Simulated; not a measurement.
# Charge state +1 of Ti_Mg in MgF2 (P4_2/mnm)

Aim: the structure, spin and electronic states of Ti_Mg in MgF2 (P4_2/mnm) with charge +1. The model is a cell of 72 host atoms with 1 Mg taken out and 1 Ti put in.

Program: an electronic-structure code. Level of theory: plane-wave PAW DFT, PBEsol; relaxation and single points of a defect supercell at fixed charge in a uniform background. Results are calculated unless marked as measured.

### Step 1. The starting structure

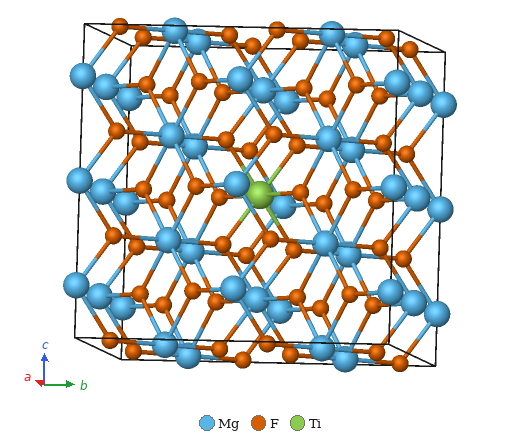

The cell as given, slightly off an axis (magnesium blue, fluorine orange, titanium green). Some periodic images of atoms are drawn too.

The cell holds 72 atoms: 23 Mg, 48 F and 1 Ti. Cell: a = 9.279 Å, b = 9.279 Å, c = 9.191 Å, α = 90.0°, β = 90.0°, γ = 90.0°. It derives from MgF2 (space group P4_2/mnm). Nearest the centre at fractional (0.500, 0.500, 0.667): Ti68 at 0.00 Å, F15 at 1.99 Å, F71 at 1.99 Å, F28 at 2.00 Å, F54 at 2.00 Å, F34 at 2.00 Å, F48 at 2.00 Å, Mg62 at 3.06 Å. The cell carries charge +1.

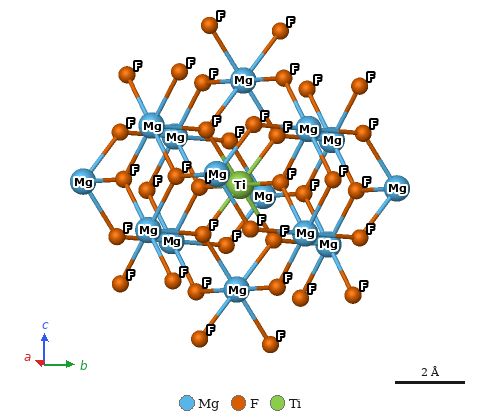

The atoms within 5 Å of the centre.

Screening for the image-charge correction: ε∞ = (2.03, 2.03, 2.06), ε0 = (5.73, 5.73, 4.84), from a response run on this crystal (DFPT, PBEsol) at that run's own cell.

The cell's shortest repeat is 9.2 Å.

Spin is on, and the cell's moment is fixed at 1 μB.

### Step 2. Relaxing the atoms, PBEsol

Random displacements of about 0.05 Å break the site symmetry at the start, so that the relaxation can reach a distorted minimum if there is one. Forces are taken at one point at (¼, ¼, ¼). The cell holds 1 electron fewer than the neutral one, with a uniform background that keeps it neutral on the whole. The electron count is odd, so at least one spin is unpaired; this run locks the moment at 1 μB.

Contents of qp1_M1.relax/input.yaml:

```yaml
crystal:
  lattice:
    - [9.27873723, 0.0, 0.0]
    - [0.0, 9.27873723, 0.0]
    - [0.0, 0.0, 9.19092355]
  atoms:
    - { symbol: Mg, position: [0.25, 0.25, 0.16666667] }
    - { symbol: Mg, position: [0.0, 0.0, 0.0] }
    - { symbol: F, position: [0.34826869, 0.34826869, 0.0] }
    - { symbol: F, position: [0.40173131, 0.09826869, 0.16666667] }
    - { symbol: F, position: [0.15173131, 0.15173131, 0.0] }
    - { symbol: F, position: [0.09826869, 0.40173131, 0.16666667] }
    - { symbol: Mg, position: [0.25, 0.25, 0.5] }
    - { symbol: Mg, position: [0.0, 0.0, 0.33333333] }
    - { symbol: F, position: [0.34826869, 0.34826869, 0.33333333] }
    - { symbol: F, position: [0.40173131, 0.09826869, 0.5] }
    - { symbol: F, position: [0.15173131, 0.15173131, 0.33333333] }
    - { symbol: F, position: [0.09826869, 0.40173131, 0.5] }
    - { symbol: Mg, position: [0.25, 0.25, 0.83333333] }
    - { symbol: Mg, position: [0.0, 0.0, 0.66666667] }
    - { symbol: F, position: [0.34826869, 0.34826869, 0.66666667] }
    - { symbol: F, position: [0.40173131, 0.09826869, 0.83333333] }
    - { symbol: F, position: [0.15173131, 0.15173131, 0.66666667] }
    - { symbol: F, position: [0.09826869, 0.40173131, 0.83333333] }
    - { symbol: Mg, position: [0.25, 0.75, 0.16666667] }
    - { symbol: Mg, position: [0.0, 0.5, 0.0] }
    - { symbol: F, position: [0.34826869, 0.84826869, 0.0] }
    - { symbol: F, position: [0.40173131, 0.59826869, 0.16666667] }
    - { symbol: F, position: [0.15173131, 0.65173131, 0.0] }
    - { symbol: F, position: [0.09826869, 0.90173131, 0.16666667] }
    - { symbol: Mg, position: [0.25, 0.75, 0.5] }
    - { symbol: Mg, position: [0.0, 0.5, 0.33333333] }
    - { symbol: F, position: [0.34826869, 0.84826869, 0.33333333] }
    - { symbol: F, position: [0.40173131, 0.59826869, 0.5] }
    - { symbol: F, position: [0.15173131, 0.65173131, 0.33333333] }
    - { symbol: F, position: [0.09826869, 0.90173131, 0.5] }
    - { symbol: Mg, position: [0.25, 0.75, 0.83333333] }
    - { symbol: Mg, position: [0.0, 0.5, 0.66666667] }
    - { symbol: F, position: [0.34826869, 0.84826869, 0.66666667] }
    - { symbol: F, position: [0.40173131, 0.59826869, 0.83333333] }
    - { symbol: F, position: [0.15173131, 0.65173131, 0.66666667] }
    - { symbol: F, position: [0.09826869, 0.90173131, 0.83333333] }
    - { symbol: Mg, position: [0.75, 0.25, 0.16666667] }
    - { symbol: Mg, position: [0.5, 0.0, 0.0] }
    - { symbol: F, position: [0.84826869, 0.34826869, 0.0] }
    - { symbol: F, position: [0.90173131, 0.09826869, 0.16666667] }
    - { symbol: F, position: [0.65173131, 0.15173131, 0.0] }
    - { symbol: F, position: [0.59826869, 0.40173131, 0.16666667] }
    - { symbol: Mg, position: [0.75, 0.25, 0.5] }
    - { symbol: Mg, position: [0.5, 0.0, 0.33333333] }
    - { symbol: F, position: [0.84826869, 0.34826869, 0.33333333] }
    - { symbol: F, position: [0.90173131, 0.09826869, 0.5] }
    - { symbol: F, position: [0.65173131, 0.15173131, 0.33333333] }
    - { symbol: F, position: [0.59826869, 0.40173131, 0.5] }
    - { symbol: Mg, position: [0.75, 0.25, 0.83333333] }
    - { symbol: Mg, position: [0.5, 0.0, 0.66666667] }
    - { symbol: F, position: [0.84826869, 0.34826869, 0.66666667] }
    - { symbol: F, position: [0.90173131, 0.09826869, 0.83333333] }
    - { symbol: F, position: [0.65173131, 0.15173131, 0.66666667] }
    - { symbol: F, position: [0.59826869, 0.40173131, 0.83333333] }
    - { symbol: Mg, position: [0.75, 0.75, 0.16666667] }
    - { symbol: Mg, position: [0.5, 0.5, 0.0] }
    - { symbol: F, position: [0.84826869, 0.84826869, 0.0] }
    - { symbol: F, position: [0.90173131, 0.59826869, 0.16666667] }
    - { symbol: F, position: [0.65173131, 0.65173131, 0.0] }
    - { symbol: F, position: [0.59826869, 0.90173131, 0.16666667] }
    - { symbol: Mg, position: [0.75, 0.75, 0.5] }
    - { symbol: Mg, position: [0.5, 0.5, 0.33333333] }
    - { symbol: F, position: [0.84826869, 0.84826869, 0.33333333] }
    - { symbol: F, position: [0.90173131, 0.59826869, 0.5] }
    - { symbol: F, position: [0.65173131, 0.65173131, 0.33333333] }
    - { symbol: F, position: [0.59826869, 0.90173131, 0.5] }
    - { symbol: Mg, position: [0.75, 0.75, 0.83333333] }
    - { symbol: Ti, position: [0.5, 0.5, 0.66666667], spin: 1.0 }
    - { symbol: F, position: [0.84826869, 0.84826869, 0.66666667] }
    - { symbol: F, position: [0.90173131, 0.59826869, 0.83333333] }
    - { symbol: F, position: [0.65173131, 0.65173131, 0.66666667] }
    - { symbol: F, position: [0.59826869, 0.90173131, 0.83333333] }
  host:
    repeats: [2, 2, 3]
    atoms:
      - { symbol: Mg, position: [0.5, 0.5, 0.5] }
      - { symbol: Mg, position: [0.0, 0.0, 0.0] }
      - { symbol: F, position: [0.69653738, 0.69653738, 0.0] }
      - { symbol: F, position: [0.80346262, 0.19653738, 0.5] }
      - { symbol: F, position: [0.30346262, 0.30346262, 0.0] }
      - { symbol: F, position: [0.19653738, 0.80346262, 0.5] }
total_charge: 1
basis:
  ecutwfc: 420
  xc_grid: 2
hamiltonian:
  xc: pbesol
  pseudopotentials: { kind: paw, paw: { folder: soft_1 }, xc_functional: pbe }
kpoints:
  mp_grid: { grid: [1, 1, 1], shift: [0.25, 0.25, 0.25] }
magnetization:
  spin_polarized: true
  initial_magnetization: 1
  spin_locking: { lock_magnetization: hard }
scf:
  occupations: { method: fixed }
  max_iter: 80
output:
  forces: true
  charged_corrections:
    epsilon: [2.03, 2.03, 2.06]
    static_epsilon: [5.73, 5.73, 4.84]
    defect_position: [0.5, 0.5, 0.666667]
relax:
  f_tol: 0.02
  max_steps: 80
  random_displacement: { amplitude: 0.05, seed: 2445 }
checkpoint:
  write: "../qp1_M1.relax.run"
  compress: false
  write_wavefunctions: true
  write_every: 100000
```

On the command line:

```sh
$ dft run input.yaml --threads 4 --pin off --max-ram 15073MiB --backend cpu --events-out ev --progress --plain --runs-dir out
```

Numbers of over 12 decimals in the logs are rounded to 6 here.

Output:

```text
[... repeated set-up lines and file paths are left out, and long positions are rounded to six places ...]
Engine: dft, aarch64-unknown-linux-gnu
Pseudopotentials: kind: paw
Pseudopotential: Mg, paw, valence charge 10, recommended cutoff 420 eV (normal), soft_1/Mg.paw
Pseudopotential: F, paw, valence charge 7, recommended cutoff 420 eV (normal), soft_1/F.paw
Pseudopotential: Ti, paw, valence charge 12, recommended cutoff 420 eV (normal), soft_1/Ti.paw
Functional definition: PBEsol
  exchange = pbesol_x
  correlation = pbesol_c
Crystal: 72 atoms, lattice volume = 791.292 Å³
Basis set: ecut = 420 eV, 15483 PW (Γ), exchange–correlation on 128×128×128 points (8 copies of the dense FFT grid, shifted against one another)
Bands: 361, of which v1, the nominal top of the filled ones, is band 289 counted from 1 (288 counted from 0)
Symmetry: 1 space group operations
k-points: 1
Non-local potential: Mg, projectors of the file, l = 0: 3, l = 1: 2, l = 2: 1
Non-local potential: F, projectors of the file, l = 0: 2, l = 1: 2, l = 2: 1
Non-local potential: Ti, projectors of the file, l = 0: 3, l = 1: 2, l = 2: 3, l = 3: 1
PAW form: soft (Blöchl's): semilocal exchange-correlation on the pseudo side does not see the compensation charge
PAW frozen core: Mg, regenerated for the run's functional, and the local potential with it (the file was generated under x = pbe(κ = 0.804, μ = 0.219515), c = pbe(β = 0.066725))
PAW frozen core: F, regenerated for the run's functional, and the local potential with it (the file was generated under x = pbe(κ = 0.804, μ = 0.219515), c = pbe(β = 0.066725))
PAW frozen core: Ti, regenerated for the run's functional, and the local potential with it (the file was generated under x = pbe(κ = 0.804, μ = 0.219515), c = pbe(β = 0.066725))
PAW one-centre angular grid: Mg, 110 points (default); XC on 64 Gauss nodes
PAW one-centre angular grid: F, 110 points (default); XC on 64 Gauss nodes
PAW one-centre angular grid: Ti, 590 points (default); XC on 64 Gauss nodes
Initial density: superposition of atomic densities (chi_scale 0.1, normalization cell, long waves kept (reshape's long-wave potential 0.12 eV rms))
Starting moments: Σ|m| = 1 μB on 1 of 72 sites
Initial wavefunctions: pseudopotential atomic-orbital guess
Functional: x = pbesol(κ = 0.804, μ = 0.123457), c = pbesol(β = 0.046)
SCF iter   1: F=—  HF=-85024.959956 eV  |F-HF|=—  |Δ(HF+E_count)|=         —  Δρ=6.53e-2 (↑6.53e-2 ↓6.30e-2)  dr2=1.02e2  dr2_m=2.19e-1  M=1.000 μB ∫|m|=1.468 μB  β_m=0.30  ethr=3.10e-3  ⟨swp⟩=4.0  Hψ=2136  notcnv=0  defer=139
preconditioner: auto → Resta (q_TF=auto, 2.588 Å⁻¹)  ε∞=3.1  [insulator: Δε(μ)=0.280 eV  Ē_g=17.767 eV  n_scr=250 (ndim 8)  ℏωp=25.9 eV  f_vac=0.003  ε∞_Penn≈3.1]
spin=Collinear: Resta preconditioning applied to the charge; magnetization (m = ρ↑ − ρ↓) channel mixes plain (no charge-response kernel on spin).
SCF iter   2: F=—  HF=-85005.257346 eV  |F-HF|=—  |Δ(HF+E_count)|=    1.97e1  Δρ=3.55e-2 (↑3.55e-2 ↓3.43e-2)  dr2=2.95e1  dr2_m=1.62e-1  M=1.000 μB ∫|m|=1.098 μB  β_m=0.39  ethr=3.10e-3  ⟨swp⟩=3.0  Hψ=1323  notcnv=0  defer=139
SCF iter   3: F=—  HF=-84998.987044 eV  |F-HF|=—  |Δ(HF+E_count)|=    6.27e0  Δρ=1.86e-2 (↑1.86e-2 ↓1.81e-2)  dr2=1.00e1  dr2_m=4.47e-2  M=1.000 μB ∫|m|=1.118 μB  β_m=0.55  ethr=3.10e-3  ⟨swp⟩=2.0  Hψ=1225  notcnv=0  defer=135
SCF iter   4: F=—  HF=-84996.638348 eV  |F-HF|=—  |Δ(HF+E_count)|=    2.35e0  Δρ=4.98e-3 (↑4.98e-3 ↓4.96e-3)  dr2=8.49e-1  dr2_m=9.27e-4  M=1.000 μB ∫|m|=1.096 μB  β_m=0.60  ethr=1.74e-3  ⟨swp⟩=2.0  Hψ=1306  notcnv=0  defer=140
SCF iter   5: F=—  HF=-84996.464158 eV  |F-HF|=—  |Δ(HF+E_count)|=   1.74e-1  Δρ=1.86e-3 (↑1.86e-3 ↓1.80e-3)  dr2=9.70e-2  dr2_m=4.07e-4  M=1.000 μB ∫|m|=1.094 μB  β_m=0.67  ethr=1.47e-4  ⟨swp⟩=2.0  Hψ=1168  notcnv=0  defer=141
SCF iter   6: F=—  HF=-84996.479000 eV  |F-HF|=—  |Δ(HF+E_count)|=   1.48e-2  Δρ=6.69e-4 (↑6.69e-4 ↓5.99e-4)  dr2=8.89e-3  dr2_m=1.97e-4  M=1.000 μB ∫|m|=1.092 μB  β_m=0.84  ethr=1.68e-5  ⟨swp⟩=2.0  Hψ=970  notcnv=0  defer=141
SCF iter   7: F=—  HF=-84996.489742 eV  |F-HF|=—  |Δ(HF+E_count)|=   1.07e-2  Δρ=3.36e-4 (↑3.36e-4 ↓2.72e-4)  dr2=1.46e-3  dr2_m=7.77e-5  M=1.000 μB ∫|m|=1.092 μB  β_m=0.77  ethr=1.54e-6  ⟨swp⟩=2.0  Hψ=1237  notcnv=0  defer=141
SCF iter   8: F=—  HF=-84996.489813 eV  |F-HF|=—  |Δ(HF+E_count)|=   7.07e-5  Δρ=1.87e-4 (↑1.87e-4 ↓8.89e-5)  dr2=2.14e-4  dr2_m=5.47e-5  M=1.000 μB ∫|m|=1.092 μB  β_m=0.89  ethr=2.53e-7  ⟨swp⟩=2.0  Hψ=1122  notcnv=0  defer=141
SCF iter   9: F=—  HF=-84996.489947 eV  |F-HF|=—  |Δ(HF+E_count)|=   1.34e-4  Δρ=1.34e-4 (↑1.34e-4 ↓5.74e-5)  dr2=9.38e-5  dr2_m=2.87e-5  M=1.000 μB ∫|m|=1.092 μB  β_m=0.94  ethr=3.72e-8  ⟨swp⟩=2.0  Hψ=1122  notcnv=0  defer=141
SCF iter  10: F=—  HF=-84996.489981 eV  |F-HF|=—  |Δ(HF+E_count)|=   3.43e-5  Δρ=9.39e-5 (↑9.39e-5 ↓7.06e-5)  dr2=1.05e-4  dr2_m=7.28e-6  M=1.000 μB ∫|m|=1.092 μB  β_m=0.89  ethr=1.63e-8  ⟨swp⟩=3.0  Hψ=1172  notcnv=0  defer=141
SCF iter  11: F=—  HF=-84996.489970 eV  |F-HF|=—  |Δ(HF+E_count)|=   1.05e-5  Δρ=4.43e-5 (↑4.43e-5 ↓2.76e-5)  dr2=2.39e-5  dr2_m=2.04e-6  M=1.000 μB ∫|m|=1.091 μB  β_m=0.85  ethr=1.63e-8  ⟨swp⟩=2.0  Hψ=1122  notcnv=0  defer=141
SCF iter  12: F=—  HF=-84996.489971 eV  |F-HF|=—  |Δ(HF+E_count)|=   1.10e-6  Δρ=2.31e-5 (↑2.31e-5 ↓1.02e-5)  dr2=4.57e-6  dr2_m=7.90e-7  M=1.000 μB ∫|m|=1.091 μB  β_m=0.92  ethr=1.73e-9  ⟨swp⟩=4.0  Hψ=2083  notcnv=0
SCF iter  13: F=—  HF=-84996.489974 eV  |F-HF|=—  |Δ(HF+E_count)|=   2.82e-6  Δρ=1.36e-5 (↑1.36e-5 ↓8.46e-6)  dr2=1.54e-6  dr2_m=2.25e-7  M=1.000 μB ∫|m|=1.091 μB  β_m=0.95  ethr=7.91e-10  ⟨swp⟩=4.0  Hψ=1837  notcnv=0
SCF iter  14: F=-84996.489974 eV  HF=-84996.489974 eV  |F-HF|=1.03e-7  |Δ(HF+E_count)|=   5.11e-8  Δρ=8.23e-6 (↑8.23e-6 ↓3.25e-6)  dr2=3.37e-7  dr2_m=1.12e-7  M=1.000 μB ∫|m|=1.091 μB  ethr=2.67e-10  ⟨swp⟩=3.0  Hψ=1701  notcnv=0
SCF 1 converged in 14 iterations: F = -84996.489974 eV  dr2 = 3.37e-7
  greatest PAW one-centre occupation: 1.000 electrons in one spin orbital (limit 2), on the Mg atom at site 31 (counted from 0), in its partial waves of l = 0
relax step   1: F+E_penalty+E_count = -84996.48997423 eV  Δ(F+E_penalty+E_count) = +0.000e0 eV  max|allowed force component| = 1.770e0 eV/Å  Δτ_max = 0.0000 Å  (14 SCF iters, dr2 threshold 1.00e-5 eV, accepted)
[... the SCF cycles and remarks between the steps are left out from here to the last step ...]
relax step   2: F+E_penalty+E_count = -84997.18450237 eV  Δ(F+E_penalty+E_count) = -6.945e-1 eV  max|allowed force component| = 1.083e0 eV/Å  Δτ_max = 0.0534 Å  (8 SCF iters, dr2 threshold 1.00e-4 eV, accepted)
relax step   3: F+E_penalty+E_count = -84997.73029460 eV  Δ(F+E_penalty+E_count) = -5.458e-1 eV  max|allowed force component| = 7.288e-2 eV/Å  Δτ_max = 0.0832 Å  (8 SCF iters, dr2 threshold 7.34e-5 eV, accepted)
SCF iter   1: F=—  HF=-84997.731625 eV  |F-HF|=—  |Δ(HF+E_count)|=         —  Δρ=6.33e-4 (↑6.33e-4 ↓5.44e-4)  dr2=4.26e-3  dr2_m=3.18e-4  M=1.000 μB ∫|m|=1.091 μB  β_m=0.30  ethr=9.97e-6  ⟨swp⟩=5.0  Hψ=1507  notcnv=0  defer=141
SCF iter   2: F=—  HF=-84997.731330 eV  |F-HF|=—  |Δ(HF+E_count)|=   2.95e-4  Δρ=4.51e-4 (↑4.51e-4 ↓3.86e-4)  dr2=2.17e-3  dr2_m=1.60e-4  M=1.000 μB ∫|m|=1.092 μB  β_m=0.65  ethr=7.38e-7  ⟨swp⟩=1.5  Hψ=774  notcnv=0  defer=141
SCF iter   3: F=—  HF=-84997.731100 eV  |F-HF|=—  |Δ(HF+E_count)|=   2.30e-4  Δρ=4.40e-5 (↑4.40e-5 ↓4.38e-5)  dr2=3.58e-5  dr2_m=1.70e-7  M=1.000 μB ∫|m|=1.092 μB  β_m=0.62  ethr=3.76e-7  ⟨swp⟩=2.0  Hψ=1123  notcnv=0  defer=141
SCF iter   4: F=—  HF=-84997.732979 eV  |F-HF|=—  |Δ(HF+E_count)|=   1.88e-3  Δρ=1.72e-5 (↑1.72e-5 ↓1.65e-5)  dr2=4.12e-6  dr2_m=2.79e-8  M=1.000 μB ∫|m|=1.092 μB  β_m=0.71  ethr=6.21e-9  ⟨swp⟩=2.5  Hψ=1082  notcnv=0  defer=134
SCF iter   5: F=—  HF=-84997.732981 eV  |F-HF|=—  |Δ(HF+E_count)|=   1.91e-6  Δρ=5.03e-6 (↑5.03e-6 ↓4.98e-6)  dr2=4.90e-7  dr2_m=5.58e-9  M=1.000 μB ∫|m|=1.092 μB  β_m=0.75  ethr=7.14e-10  ⟨swp⟩=2.0  Hψ=1084  notcnv=0  defer=134
SCF iter   6: F=-84997.732981 eV  HF=-84997.732981 eV  |F-HF|=8.70e-9  |Δ(HF+E_count)|=   1.59e-7  Δρ=1.58e-6 (↑1.58e-6 ↓1.34e-6)  dr2=5.21e-8  dr2_m=1.23e-9  M=1.000 μB ∫|m|=1.092 μB  ethr=1.73e-11  ⟨swp⟩=4.0  Hψ=2133  notcnv=0
SCF 4 converged in 6 iterations: F = -84997.732981 eV  dr2 = 5.21e-8
relax step   4: F+E_penalty+E_count = -84997.73298076 eV  Δ(F+E_penalty+E_count) = -2.686e-3 eV  max|allowed force component| = 1.438e-2 eV/Å  Δτ_max = 0.0094 Å  (6 SCF iters, accepted)
NSCF: frozen V_eff on 1 k-points
the band table was solved once a step of the walk had ended and its energy, with any forces and stress, was formed, with the checks that follow a solve (3009 applications of the Hamiltonian). They found nothing against the state; [...]
SCF converged after 6 iterations
Stability checked in part: among states of this total moment the steps that led to this state did not find it unstable. No probe was made; neither looks for a lower state of another moment (fixed_total_moment; see scf.lower_state_search)
Magnetization: 1.0000 μB (289.0000 up, 288.0000 down)
Absolute magnetization: 1.0852 μB (∫|ρ↑−ρ↓|, with the PAW one-centre terms)
Spin contamination: 0.0018 ħ² per cell (⟨S²⟩ above its minimum at these occupations)
Per-site moments (μB) at R_I (Å): [(4.22820659856573e-7, 0.820088), (9.022247699782358e-9, 0.817651), (2.6927009989572603e-5, 0.818278), [... 69 left out ...]
Free energy (F): -84997.732981 eV
Harris-Foulkes:  -84997.732981 eV  (|F-HF|=8.70e-9)
Internal energy: -84997.732981 eV  (E = F + TS)
E sigma→0 (E₀):  -84997.732981 eV
Fermi energy:    6.695796 (↑ 6.695796, ↓ 2.290113) eV
--- Per-component energies (eV) ---
  E_band       = -9739.060522
  E_kinetic    = 11442.284791
  E_local      = -65655.672079  (includes V_loc(G=0)·N_el)
  E_nonlocal   = 8752.429732
  E_hartree    = 23011.864488
  E_xc         = -4386.737849
  E_vxc        = -5661.926197  (∫ρ·V_xc dr)
  E_paw        = -17199.980536  (= ΣΔE_a)
  E_vpaw       = -4639.938598  (= ΣTr[D̂ρ^β])
  E_aug_tail   = 0.030679  (compensation charges beyond the density's cutoff)
  E_ewald      = -40965.482671
  E_core_change = 3.530466  (= ΣΔE_core)
  E_smearing   = -0.000000  (= −TS)
  E_closure    = 0.000000  (closes the sum)
  E_deformation_potential = 13.018109  (in the stress; not in F)
  Σ components = -84997.732981   (vs F -84997.732981, Δ=0.00e0)
--- Forces (eV/Å), atoms counted from 1 ---
  atom   1  Mg    -0.00010080    -0.00090062    -0.00018894
  atom   2  Mg     0.00073459     0.00011425    -0.00000880
  [... 12 atoms left out ...]
  atom  15  F      0.01055352     0.01015375    -0.00046275
  [... 12 atoms left out ...]
  atom  28  F     -0.00040490    -0.00021531     0.01381790
  [... 5 atoms left out ...]
  atom  34  F      0.00024059     0.00062214    -0.01372235
  atom  35  F     -0.00400896     0.00129782    -0.00039781
  [... 12 atoms left out ...]
  atom  48  F     -0.00009610    -0.00055108     0.01438422
  [... 5 atoms left out ...]
  atom  54  F     -0.00055714     0.00105973    -0.01396526
  [... 1 atom left out ...]
  atom  56  Mg     0.00006906    -0.00069012    -0.00192015
  [... 5 atoms left out ...]
  atom  62  Mg    -0.00038058    -0.00033867     0.00421037
  [... 5 atoms left out ...]
  atom  68  Ti     0.00008920     0.00108473    -0.00056927
  [... 2 atoms left out ...]
  atom  71  F     -0.01152852    -0.01084506     0.00170624
  [... 1 atom left out ...]
  max |Σ_I F_I| component: 1.58e-4 eV/Å
--- Charged-cell corrections in eV (Makov–Payne, q = +1.000 e, ε = [5.730, 5.730, 4.840]) ---
  F (periodic)     = -84997.732981  (uncorrected; the corrections below are reported, never added to it)
  E_corr1          = +0.406973  (monopole, q²α_M/2ε̄L, of the cell on which ε is isotropic)
  F Makov-Payne    = -84997.326008  (F + E_corr1; no measured alignment; for a localised charge, not one spread in a band: unchecked)
  no potential alignment in this run, which stands beside a crystal: run the host's input off dft write-host-input, and read the two finished runs by dft place-levels (neither reads a slab, a wire or a sheet, whose cell leaves a vacuum)
--- Band table (eV) ---
  k-point 0 ↑: bands = ["-68.2423", "-68.2406", "-68.1657", "-68.1652", [... 353 left out ...] "17.8345", "17.8487", "17.9038", "17.9251"]
  k-point 0 ↓: bands = ["-68.2417", "-68.2401", "-68.1657", "-68.1652", [... 353 left out ...] "17.8425", "17.8488", "17.9075", "17.9309"]
--- Relaxed structure (4 steps of the walk, 4 accepted, 0 SCFs on fresh bases) ---
  F+E_penalty+E_count = -84997.73298076 eV   max|allowed force component| = 1.438e-2 eV/Å
  atoms:
    - { symbol: Mg, position: [0.250727, 0.250053, 0.166745] }
    - { symbol: Mg, position: [8.198308164446265e-5, -0.000577, 0.001561] }
    [... 12 atoms left out ...]
    - { symbol: F, position: [0.352889, 0.352150, 0.666738] }
    [... 12 atoms left out ...]
    - { symbol: F, position: [0.402996, 0.596524, 0.500049] }
    [... 5 atoms left out ...]
    - { symbol: F, position: [0.402969, 0.596505, 0.833336] }
    - { symbol: F, position: [0.154331, 0.649738, 0.666719] }
    [... 12 atoms left out ...]
    - { symbol: F, position: [0.597280, 0.402330, 0.500025] }
    [... 5 atoms left out ...]
    - { symbol: F, position: [0.597273, 0.402305, 0.833365] }
    [... 1 atom left out ...]
    - { symbol: Mg, position: [0.500096, 0.499420, 0.005240] }
    [... 5 atoms left out ...]
    - { symbol: Mg, position: [0.500127, 0.499419, 0.328119] }
    [... 5 atoms left out ...]
    - { symbol: Ti, position: [0.500130, 0.499393, 0.666694] }
    [... 2 atoms left out ...]
    - { symbol: F, position: [0.647372, 0.646668, 0.666664] }
    [... 1 atom left out ...]
```

Run time: 2.4 min. Hardware: 4 threads of Arm Neoverse V2, shared host; peak memory 3.2 GiB.

(Part 1 of 2 ends here.)

[Logs are printed without paths, hosts, clocks, repeated set-up lines and the standing remarks that a program may print on its own settings, such as how far it seeks lower states.]

[Hosts, paths, dates, database ids (printed as entryN), source tags and the programs' standing remarks are cut or masked in the printed files.]

[A defect's name tells the site on which it was built; relaxed atoms can leave that site.]

[For some hosts the program warned that the k-mesh of the response run may be too coarse for force constants and the static dielectric constant; such warnings are not shown here.]
